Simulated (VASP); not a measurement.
# GaP with r2SCAN + rVV10: from relaxation to properties, part 3 of 7

How well does r2SCAN + rVV10 reproduce what experiment finds for GaP? The cell is relaxed first, and properties follow on it. The start is a cell from a database of measured crystal structures.

VASP 6.6.1, plane waves and PAW; the level of theory is named at each step.

So far, gap on the k-mesh (eV): step 2 (full relaxation (r2SCAN + rVV10)) 1.78.

### 5. Bands along the symmetry lines (r2SCAN + rVV10)

Level of this step: r2SCAN with rVV10; plane waves and PAW (Ga_d, P) (VASP).

The mesh alone shows little of the dispersion and can miss band extrema, so KPOINTS_OPT adds a path through the symmetry points after the self-consistent cycle.

Contents of INCAR:

```
SYSTEM = GaP
PREC = Accurate
ENCUT = 400
EDIFF = 1E-06
NELM = 100
ISMEAR = 0
SIGMA = 0.05
LREAL = .FALSE.
ALGO = Normal
METAGGA = R2SCAN
LUSE_VDW = .TRUE.
IVDW_NL = 2
BPARAM = 11.95
CPARAM = 0.0093
LASPH = .TRUE.
NBANDS = 21
LORBIT = 11
LWAVE = .FALSE.
LCHARG = .FALSE.
KPAR = 2
```

Contents of POSCAR:

```
GaP
1.0
    0.0000000000      2.7146945537      2.7146945537
    2.7146945537      0.0000000000      2.7146945537
    2.7146945537      2.7146945537      0.0000000000
Ga P
1 1
Direct
    0.0000000000      0.0000000000      0.0000000000
    0.2500000000      0.2500000000      0.2500000000
```

Contents of KPOINTS:

```
Automatic mesh
0
Gamma
7 7 7
0 0 0
```

Contents of KPOINTS_OPT:

```
Line mode
16
Line-mode
Reciprocal
  0.00000000   0.00000000   0.00000000 GAMMA
  0.50000000   0.00000000   0.50000000 X

  0.50000000   0.00000000   0.50000000 X
  0.50000000   0.25000000   0.75000000 W

  0.50000000   0.25000000   0.75000000 W
  0.37500000   0.37500000   0.75000000 K

  0.37500000   0.37500000   0.75000000 K
  0.00000000   0.00000000   0.00000000 GAMMA

  0.00000000   0.00000000   0.00000000 GAMMA
  0.50000000   0.50000000   0.50000000 L

  0.50000000   0.50000000   0.50000000 L
  0.62500000   0.25000000   0.62500000 U

  0.62500000   0.25000000   0.62500000 U
  0.50000000   0.25000000   0.75000000 W

  0.50000000   0.25000000   0.75000000 W
  0.50000000   0.50000000   0.50000000 L

  0.50000000   0.50000000   0.50000000 L
  0.37500000   0.37500000   0.75000000 K

  0.62500000   0.25000000   0.62500000 U
  0.50000000   0.00000000   0.50000000 X
```

PAW data sets: Ga_d and P (PBE family, release 64).

Launch:

```bash
$ mpirun -np 2 vasp_std
```

The program printed:

```text
[... set-up lines as in an earlier step ...]
 entering main loop
       N       E                     dE             d eps       ncg     rms          rms(c)
Total rVV10 correction in eV:      0.4882326    20.1367708
Total rVV10 correction in eV:      0.4882326    20.1367708
DAV:   1     0.841141080962E+02    0.84114E+02   -0.72670E+03   906   0.110E+03
DAV:   2    -0.132139845398E+02   -0.97328E+02   -0.90196E+02   876   0.288E+02
DAV:   3    -0.230438384362E+02   -0.98299E+01   -0.97350E+01  1029   0.639E+01
DAV:   4    -0.232227627115E+02   -0.17892E+00   -0.17883E+00   960   0.906E+00
DAV:   5    -0.232248377984E+02   -0.20751E-02   -0.20750E-02   999   0.966E-01    0.489E+00
Total rVV10 correction in eV:      0.4950943    20.1367720
Total rVV10 correction in eV:      0.4950943    20.1367720
DAV:   6    -0.209516525102E+02    0.22732E+01   -0.46205E-01   935   0.112E+01    0.319E+00
Total rVV10 correction in eV:      0.5054632    20.1367720
Total rVV10 correction in eV:      0.5054632    20.1367720
DAV:   7    -0.209402010587E+02    0.11451E-01   -0.17151E-01   948   0.286E+00    0.164E+00
Total rVV10 correction in eV:      0.5096162    20.1367720
Total rVV10 correction in eV:      0.5096162    20.1367720
DAV:   8    -0.209438669642E+02   -0.36659E-02   -0.91981E-03   990   0.605E-01    0.636E-01
Total rVV10 correction in eV:      0.5113086    20.1367720
Total rVV10 correction in eV:      0.5113086    20.1367720
DAV:   9    -0.209438797854E+02   -0.12821E-04   -0.14483E-03   955   0.335E-01    0.643E-02
Total rVV10 correction in eV:      0.5112982    20.1367720
Total rVV10 correction in eV:      0.5112982    20.1367720
DAV:  10    -0.209438693108E+02    0.10475E-04   -0.13164E-04   995   0.652E-02    0.374E-02
Total rVV10 correction in eV:      0.5115845    20.1367720
Total rVV10 correction in eV:      0.5115845    20.1367720
DAV:  11    -0.209438591108E+02    0.10200E-04   -0.12416E-05   930   0.229E-02    0.961E-03
Total rVV10 correction in eV:      0.5116233    20.1367720
Total rVV10 correction in eV:      0.5116233    20.1367720
DAV:  12    -0.209438594163E+02   -0.30557E-06   -0.11202E-06   867   0.719E-03
Total rVV10 correction in eV:      0.5116193    20.1367720
Total rVV10 correction in eV:      0.5116193    20.1367720
Total rVV10 correction in eV:      0.5116225    20.1367720
Total rVV10 correction in eV:      0.5116225    20.1367720
   1 F= -.20943859E+02 E0= -.20943859E+02  d E =-.659441E-17
 Start KPOINTS_OPT (optional k-point list driver)
k-point batch [1-20\160]
       N       E                     dE             ncg
DAV:   1     0.969148945395E+02   -0.70841E+04      916
DAV:   2    -0.191530735819E+04   -0.20122E+04      903
DAV:   3    -0.211701035609E+04   -0.20170E+03      987
DAV:   4    -0.212103105041E+04   -0.40207E+01     1001
DAV:   5    -0.212107656646E+04   -0.45516E-01      991
DAV:   6    -0.212107799022E+04   -0.14238E-02     1113
DAV:   7    -0.212107802449E+04   -0.34273E-04      994
DAV:   8    -0.212107802603E+04   -0.15409E-05      863
DAV:   9    -0.212107802613E+04   -0.98241E-07      660
[...]
k-point batch [141-160\160]
       N       E                     dE             ncg
DAV:   1    -0.184791182446E+03   -0.12252E+05      974
DAV:   2    -0.208980231082E+04   -0.19050E+04      884
DAV:   3    -0.226300458227E+04   -0.17320E+03     1086
DAV:   4    -0.226589439736E+04   -0.28898E+01      976
DAV:   5    -0.226592996964E+04   -0.35572E-01     1029
DAV:   6    -0.226593142451E+04   -0.14549E-02     1204
DAV:   7    -0.226593143440E+04   -0.98919E-05      964
DAV:   8    -0.226593143489E+04   -0.49053E-06      866
```

Run time: 2.8 min. Hardware: 2 MPI ranks of Intel Xeon Platinum 8488C (Sapphire Rapids), shared host; peak memory 0.49 GiB; 5.6 min of CPU time.

Parts of OUTCAR (step 5):

```text
   k-points           NKPTS =     20   k-points in BZ     NKDIM =     20   number of bands    NBANDS=     21

   NELECT =      18.0000    total number of electrons

 E-fermi :   4.8563

 k-point     1 :       0.0000    0.0000    0.0000
  band No.  band energies     occupation
    ...
      5     -10.3009      2.00000
      6      -8.5466      2.00000
      7       4.5768      2.00000
      8       4.5768      2.00000
      9       4.5768      2.00000
     10       7.0044      0.00000
     11       8.7493      0.00000
     12       8.7494      0.00000
     13       8.7494      0.00000
     14      14.0045      0.00000
    ...

  Total        0.0275239      0.0275239      0.0275239     -0.0000000      0.0000000     -0.0000000
  in kB        1.1021153      1.1021153      1.1021153     -0.0000000      0.0000000     -0.0000000
  external PRESSURE =       1.1021153 kB  Pullay stress =       0.0000000 kB

  FREE ENERGIE OF THE ION-ELECTRON SYSTEM (eV)
  ---------------------------------------------------
  free  energy   TOTEN  =       -20.9438594163 eV

  energy  without entropy=      -20.9438594163  energy(sigma->0) =      -20.94385942

[... 9 parts as in an earlier step ...]

[... 8 further parts left out ...]
```

Spin-orbit coupling is off here; it would split degenerate levels.

This step gave:

| Property | Result |
| --- | --- |
| SCF cycles | 12 |
| bands | 21 |
| Fermi energy | 4.856 eV |
| pressure | 0.1102 GPa |
| least gap on mesh and path | 1.782 eV |
| least direct gap on mesh and path | 2.428 eV |

The electronic bands at the labelled points (eV, zero at the valence-band top; v1 is the highest filled band, c1 the lowest empty one):

```tsv
point	v3	v2	v1	c1	c2	c3	c4
Γ	0.00	0.00	0.00	2.43	4.17	4.17	4.17
X	-7.02	-2.85	-2.85	1.83	2.05	11.44	11.44
W	-6.80	-3.78	-3.62	5.00	5.35	6.52	6.60
K	-6.80	-4.16	-2.39	2.42	5.18	8.82	8.86
Γ	0.00	0.00	0.00	2.43	4.17	4.17	4.17
L	-6.93	-1.19	-1.19	2.05	5.03	5.03	8.77
U	-6.80	-4.16	-2.39	2.42	5.18	8.82	8.86
W	-6.80	-3.78	-3.62	5.00	5.35	6.52	6.60
L	-6.93	-1.19	-1.19	2.05	5.03	5.03	8.77
K	-6.80	-4.16	-2.39	2.42	5.18	8.82	8.86
jump to U	-6.80	-4.16	-2.39	2.42	5.18	8.82	8.86
X	-7.02	-2.85	-2.85	1.83	2.05	11.44	11.44
```

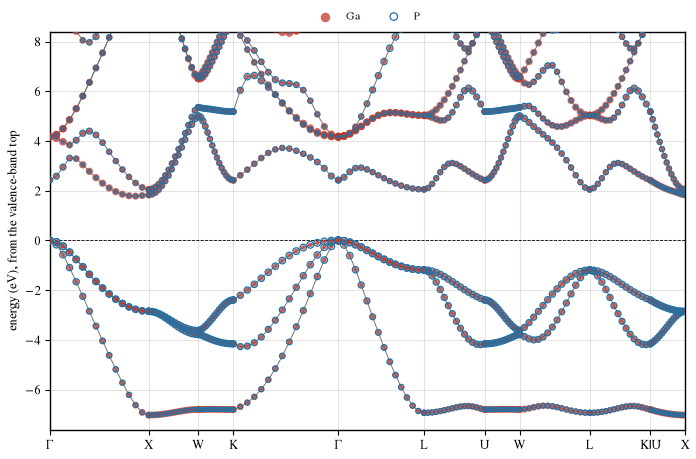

Electronic bands along the path; dots are coloured as in the legend, and their area grows with the weight.

The path finds the gap of the mesh within 0.02 eV, so the mesh comes close to both band edges.

### 6. Density of states (r2SCAN + rVV10)

A density of states needs more k-points than a total energy; ISMEAR = -5 takes tetrahedra, and LORBIT projects the states on the PAW spheres. The mesh is finer than in the run before.

Edit INCAR of step 5 so:

```diff
@@ -5,3 +5,3 @@
 NELM = 100
-ISMEAR = 0
+ISMEAR = -5
 SIGMA = 0.05
@@ -20 +20,2 @@
 KPAR = 2
+NEDOS = 2001
```

POSCAR is that of step 5.

Contents of KPOINTS:

```
Automatic mesh
0
Gamma
11 11 11
0 0 0
```

Launch:

```bash
$ mpirun -np 2 vasp_std
```

The program printed:

```text
[... set-up lines as in an earlier step ...]
 entering main loop
       N       E                     dE             d eps       ncg     rms          rms(c)
Total rVV10 correction in eV:      0.4882326    20.1367708
Total rVV10 correction in eV:      0.4882326    20.1367708
DAV:   1     0.773236767417E+02    0.77324E+02   -0.73977E+03  2719   0.110E+03
DAV:   2    -0.143630167655E+02   -0.91687E+02   -0.85134E+02  2525   0.277E+02
DAV:   3    -0.230736316292E+02   -0.87106E+01   -0.86399E+01  2817   0.608E+01
DAV:   4    -0.232275299110E+02   -0.15390E+00   -0.15382E+00  2775   0.847E+00
DAV:   5    -0.232293908052E+02   -0.18609E-02   -0.18608E-02  2776   0.920E-01    0.489E+00
Total rVV10 correction in eV:      0.4950535    20.1367720
Total rVV10 correction in eV:      0.4950535    20.1367720
DAV:   6    -0.209567579914E+02    0.22726E+01   -0.46265E-01  2623   0.111E+01    0.319E+00
Total rVV10 correction in eV:      0.5053706    20.1367720
Total rVV10 correction in eV:      0.5053706    20.1367720
DAV:   7    -0.209454488338E+02    0.11309E-01   -0.17035E-01  2693   0.285E+00    0.163E+00
Total rVV10 correction in eV:      0.5094898    20.1367720
Total rVV10 correction in eV:      0.5094898    20.1367720
DAV:   8    -0.209490842201E+02   -0.36354E-02   -0.90975E-03  2760   0.603E-01    0.632E-01
Total rVV10 correction in eV:      0.5111586    20.1367720
Total rVV10 correction in eV:      0.5111586    20.1367720
DAV:   9    -0.209490921077E+02   -0.78876E-05   -0.14540E-03  2692   0.336E-01    0.639E-02
Total rVV10 correction in eV:      0.5111512    20.1367720
Total rVV10 correction in eV:      0.5111512    20.1367720
DAV:  10    -0.209490821790E+02    0.99287E-05   -0.13183E-04  2762   0.656E-02    0.375E-02
Total rVV10 correction in eV:      0.5114369    20.1367720
Total rVV10 correction in eV:      0.5114369    20.1367720
DAV:  11    -0.209490717515E+02    0.10427E-04   -0.12511E-05  2637   0.232E-02    0.100E-02
Total rVV10 correction in eV:      0.5114745    20.1367720
Total rVV10 correction in eV:      0.5114745    20.1367720
DAV:  12    -0.209490722488E+02   -0.49725E-06   -0.11623E-06  2456   0.725E-03
Total rVV10 correction in eV:      0.5114708    20.1367720
Total rVV10 correction in eV:      0.5114708    20.1367720
Total rVV10 correction in eV:      0.5114739    20.1367720
Total rVV10 correction in eV:      0.5114739    20.1367720
   1 F= -.20949072E+02 E0= -.20949072E+02  d E =0.000000E+00
```

Run time: 84 s. Hardware: 2 MPI ranks; peak memory 0.53 GiB.

Parts of OUTCAR (step 6):

```text
   k-points           NKPTS =     56   k-points in BZ     NKDIM =     56   number of bands    NBANDS=     21

   NELECT =      18.0000    total number of electrons

 E-fermi :   4.5919

 k-point     1 :       0.0000    0.0000    0.0000
  band No.  band energies     occupation
    ...
      5     -10.3004      2.00000
      6      -8.5491      2.00000
      7       4.5741      2.00000
      8       4.5741      2.00000
      9       4.5741      2.00000
     10       7.0022      0.00000
     11       8.7481      0.00000
     12       8.7483      0.00000
     13       8.7483      0.00000
     14      14.0049      0.00000
    ...

  Total        0.0263589      0.0263589      0.0263589      0.0000000      0.0000000      0.0000000
  in kB        1.0554666      1.0554666      1.0554666      0.0000000      0.0000000      0.0000000
  external PRESSURE =       1.0554666 kB  Pullay stress =       0.0000000 kB

 POSITION                                       TOTAL-FORCE (eV/Angst)
 -----------------------------------------------------------------------------------
      0.00000      0.00000      0.00000        -0.000000      0.000000      0.000000
      1.35735      1.35735      1.35735         0.000000     -0.000000     -0.000000
 -----------------------------------------------------------------------------------
    total drift:                               -0.000002     -0.000002     -0.000002

  FREE ENERGIE OF THE ION-ELECTRON SYSTEM (eV)
  ---------------------------------------------------
  free  energy   TOTEN  =       -20.9490722488 eV

  energy  without entropy=      -20.9490722488  energy(sigma->0) =      -20.94907225

[... 6 parts as in an earlier step ...]

[... 10 further parts left out ...]
```

Numbers from this step:

- irreducible k-points: 56
- free energy (TOTEN): -20.95 eV
- Fermi energy: 4.592 eV
- pressure: 0.1055 GPa
- conduction bottom at k: 0.4545, 0.4545, 0
- gap on the k-mesh: 1.796 eV

The density of states has structure finer than the step of the table below, so its rows give means over 1 eV, whole bins alone (the curve runs from -12.0 to 9.72 eV). Peaks (eV: height): total -6.6: 2.39, -2.7: 1.53, 3.3: 2.02, 4.9: 2.11; P p -6.6: 0.362, -3.9: 0.314, -1.6: 0.439, 3.3: 0.221; Ga p -2.7: 0.267, 4.9: 0.400, 6.3: 0.282, 8.4: 0.227; Ga s -10.9: 0.115, -6.7: 0.822, 3.3: 0.349; Ga d -10.0: 0.0803, 3.3: 0.0858, 4.9: 0.0956, 8.4: 0.111.

States under -12.0 eV and over 9.7 eV are left out. The density of states by energy, zero at the valence-band top; means over each step; values in states/eV/cell:

```tsv
energy (eV)	total	P p	Ga p	Ga s	Ga d	P s
-11	0.870	0.00685	0.0323	0.0960	0.0436	0.347
-10	0.633	0.00265	0.0365	0.0286	0.0376	0.289
-9	0	0	0	0	0	0
-8	0	0	0	0	0	0
-7	0.689	0.104	0.0227	0.244	0.00458	0.0221
-6	0.699	0.109	0.0362	0.202	0.00997	0.0475
-5	0.293	0.0494	0.0203	0.0656	0.00751	0.0297
-4	0.760	0.175	0.112	0.0408	0.0146	0.0215
-3	1.27	0.337	0.213	0.0365	0.0254	0.0181
-2	1.38	0.422	0.236	0.0210	0.0395	0.0110
-1	0.821	0.287	0.129	0.00643	0.0357	0.00389
0	0.0884	0.0347	0.0107	3.4e-4	0.00572	2.3e-4
1	0	0	0	0	0	0
2	0.204	0.0111	0.0193	0.0225	0.0109	0.0102
3	1.43	0.140	0.119	0.231	0.0645	0.0908
4	0.928	0.107	0.101	0.104	0.0439	0.0444
5	1.55	0.160	0.283	0.0721	0.0680	0.0389
6	1.24	0.151	0.229	0.0388	0.0596	0.0199
7	0.940	0.116	0.181	0.0230	0.0497	0.0233
8	1.02	0.131	0.172	0.0171	0.0691	0.0207
9	0.994	0.107	0.125	0.0163	0.0815	0.0160
```

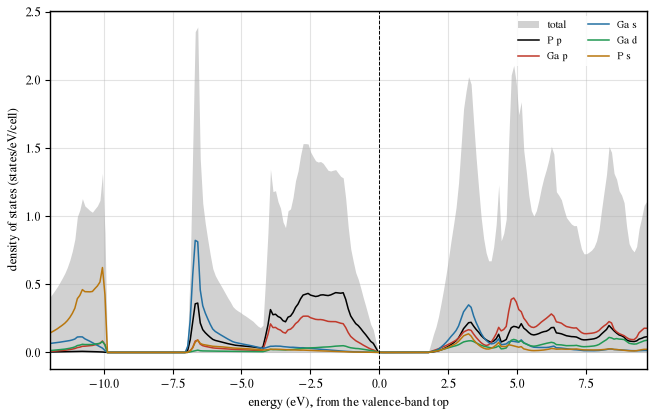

Density of states, plotted against energy.

The gap on this mesh is 1.80 eV. In the top eV of the valence band the largest shares in the PAW spheres are P p 37 %, Ga p 14 % and Ga d 6 %; in the lowest eV of the conduction band, Ga s 13 %, Ga p 9 % and P p 6 %. The rest lies in smaller channels or between the spheres.

### 7. Volume scan with r2SCAN + rVV10

An equation of state needs energies on both sides of the minimum, all on one mesh and cutoff.

Edit INCAR of step 6 so:

```diff
@@ -5,3 +5,3 @@
 NELM = 100
-ISMEAR = -5
+ISMEAR = 0
 SIGMA = 0.05
@@ -15,3 +15,3 @@
 LASPH = .TRUE.
-NBANDS = 21
+NBANDS = 15
 LORBIT = 11
@@ -20,2 +20,2 @@
 KPAR = 2
-NEDOS = 2001
+ISIF = 2
```

Contents of POSCAR:

```
GaP
1.0
    0.0000000000      2.6592770742      2.6592770742
    2.6592770742      0.0000000000      2.6592770742
    2.6592770742      2.6592770742      0.0000000000
Ga P
1 1
Direct
    0.0000000000      0.0000000000      0.0000000000
    0.2500000000      0.2500000000      0.2500000000
```

Contents of KPOINTS:

```
Automatic mesh
0
Gamma
7 7 7
0 0 0
```

Launch:

```bash
$ mpirun -np 2 vasp_std
```

The program printed:

```text
[... set-up lines as in an earlier step ...]
 entering main loop
       N       E                     dE             d eps       ncg     rms          rms(c)
Total rVV10 correction in eV:      0.4763869    20.1367708
Total rVV10 correction in eV:      0.4763869    20.1367708
DAV:   1     0.616657142603E+02    0.61666E+02   -0.81832E+03   600   0.156E+03
DAV:   2    -0.174888416765E+02   -0.79155E+02   -0.75669E+02   670   0.298E+02
DAV:   3    -0.230830903052E+02   -0.55942E+01   -0.55767E+01   768   0.653E+01
DAV:   4    -0.231627421266E+02   -0.79652E-01   -0.79639E-01   692   0.867E+00
DAV:   5    -0.231643035599E+02   -0.15614E-02   -0.15613E-02   804   0.106E+00    0.527E+00
Total rVV10 correction in eV:      0.4833691    20.1367692
Total rVV10 correction in eV:      0.4833691    20.1367692
DAV:   6    -0.209055067821E+02    0.22588E+01   -0.61567E-01   757   0.164E+01    0.338E+00
Total rVV10 correction in eV:      0.4941515    20.1367692
Total rVV10 correction in eV:      0.4941515    20.1367692
DAV:   7    -0.208902501057E+02    0.15257E-01   -0.23670E-01   726   0.413E+00    0.186E+00
Total rVV10 correction in eV:      0.4979167    20.1367692
Total rVV10 correction in eV:      0.4979167    20.1367692
DAV:   8    -0.208936304708E+02   -0.33804E-02   -0.10560E-02   754   0.850E-01    0.843E-01
Total rVV10 correction in eV:      0.4997251    20.1367692
Total rVV10 correction in eV:      0.4997251    20.1367692
DAV:   9    -0.208935341613E+02    0.96309E-04   -0.24034E-03   677   0.483E-01    0.801E-02
Total rVV10 correction in eV:      0.4996271    20.1367692
Total rVV10 correction in eV:      0.4996271    20.1367692
DAV:  10    -0.208935218136E+02    0.12348E-04   -0.15732E-04   726   0.934E-02    0.324E-02
Total rVV10 correction in eV:      0.4998678    20.1367692
Total rVV10 correction in eV:      0.4998678    20.1367692
DAV:  11    -0.208935196623E+02    0.21513E-05   -0.12171E-05   808   0.361E-02    0.522E-03
Total rVV10 correction in eV:      0.4999175    20.1367692
Total rVV10 correction in eV:      0.4999175    20.1367692
DAV:  12    -0.208935168202E+02    0.28421E-05   -0.16515E-06   595   0.111E-02    0.231E-03
Total rVV10 correction in eV:      0.4999225    20.1367692
Total rVV10 correction in eV:      0.4999225    20.1367692
DAV:  13    -0.208935172994E+02   -0.47920E-06   -0.24683E-07   384   0.797E-03
Total rVV10 correction in eV:      0.4999187    20.1367692
Total rVV10 correction in eV:      0.4999187    20.1367692
Total rVV10 correction in eV:      0.4999215    20.1367692
Total rVV10 correction in eV:      0.4999215    20.1367692
   1 F= -.20893517E+02 E0= -.20893517E+02  d E =-.475531E-12
```

Wall time 60 s (2 MPI ranks); peak memory 0.49 GiB; 2 min of CPU time.

OUTCAR, selected parts (step 7):

```text
   ENCUT  =  400.0 eV  29.40 Ry    5.42 a.u.   6.13  6.13  6.13*2*pi/ulx,y,z

   NELECT =      18.0000    total number of electrons

 E-fermi :   5.4689

 k-point     1 :       0.0000    0.0000    0.0000
  band No.  band energies     occupation
    ...
      5      -9.7362      2.00000
      6      -8.3868      2.00000
      7       5.2449      2.00000
      8       5.2449      2.00000
      9       5.2449      2.00000
     10       8.2237      0.00000
     11       9.3876      0.00000
     12       9.3877      0.00000
     13       9.3877      0.00000
     14      14.9950      0.00000
    ...

  Total        1.5346709      1.5346709      1.5346709      0.0000000     -0.0000000     -0.0000000
  in kB       65.3740046     65.3740046     65.3740046      0.0000000     -0.0000000     -0.0000000
  external PRESSURE =      65.3740046 kB  Pullay stress =       0.0000000 kB

 POSITION                                       TOTAL-FORCE (eV/Angst)
 -----------------------------------------------------------------------------------
      0.00000      0.00000      0.00000        -0.000000     -0.000000     -0.000000
      1.32964      1.32964      1.32964         0.000000      0.000000      0.000000
 -----------------------------------------------------------------------------------
    total drift:                                0.000009      0.000009      0.000009

  FREE ENERGIE OF THE ION-ELECTRON SYSTEM (eV)
  ---------------------------------------------------
  free  energy   TOTEN  =       -20.8935172994 eV

  energy  without entropy=      -20.8935172994  energy(sigma->0) =      -20.89351730

[... 4 parts as in an earlier step ...]

[... 12 further parts left out ...]
```

The scan keeps the cell's shape and the fractional positions fixed.

This step gave:

- SCF cycles: 13
- bands: 15
- irreducible k-points: 20
- free energy (TOTEN): -20.89 eV
- Fermi energy: 5.469 eV
- pressure: 6.537 GPa
- conduction bottom at k: 0.4286, 0.4286, 0
- gap on the k-mesh: 1.664 eV
- least direct gap on the k-mesh: 2.979 eV

The pressure here is 6.54 GPa.

[end of part 3 of 7]

[Lines on the potential files, build, host, timing and source positions are cut from VASP's logs without a mark.]

[Logs are printed without paths, hosts, clocks, repeated set-up lines and the standing remarks that a program may print on its own settings, such as how far it seeks lower states.]

[Hosts, paths, dates, database ids (printed as entryN), source tags and the programs' standing remarks are cut or masked in the printed files.]

[A measured line is paired with the nearest computed mode of its activity, which favours agreement.]

[In band tables of VASP the shares of atoms and orbitals are scaled to a sum of 1 inside the atoms' spheres.]
